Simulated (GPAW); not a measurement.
# The Mg K absorption edge of MgSe with and without a core hole

MgSe, cubic, space group F4̄3m (No. 216); a = 5.938 Å. Nearest to the absorbing atom are four Se at 2.57 Å. The Mg K edge was computed with LDA in GPAW, from dipole transitions into the empty bands. Each line is drawn as a Gaussian of 0.9 eV full width that widens to 3.5 eV at 25 eV.

Both curves are for the same site and scaled to the same mean over the first 20 eV, so a change of the whole doesn't show. Each counts energy from its own lowest empty level, which the hole pulls down as well. On this axis features above it can thus move up, and out of the first few eV.

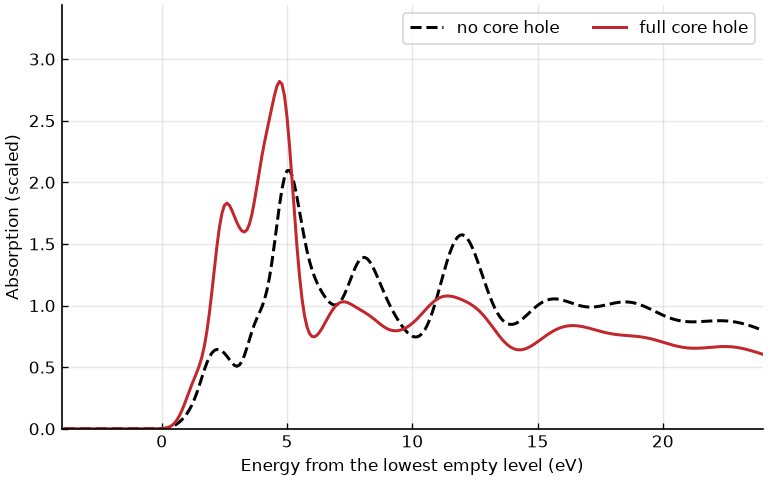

With the hole, the first 6 eV of the scaled curve hold 1.6 times the weight that they hold without it. Point by point the curves differ by up to 46 % of the greatest height. One expects this: the hole pulls the empty states of its own atom down. The holes repeat every 5.9 Å, close enough that they may still act on each other. MgSe normally takes another structure (Fm3̄m).

What the underlying runs cost (GPAW, LDA, MgSe, cutoff 430 eV), all on 4 MPI ranks of AMD EPYC 9R14 (Zen 4), shared host:

| run | atoms | k-mesh | spectrum's k-mesh | empty bands | core hole | wall time |
| --- | --- | --- | --- | --- | --- | --- |
| SCF | 2 | 7×7×7 | – | – | – | 3.4 s |
| core-level spectrum | 2 | 7×7×7 | 7×7×7 | 34 | – | 9.2 s |
| core-level spectrum | 8 | 3×3×3 | 4×4×4 | 127 | FCH | 22 s |
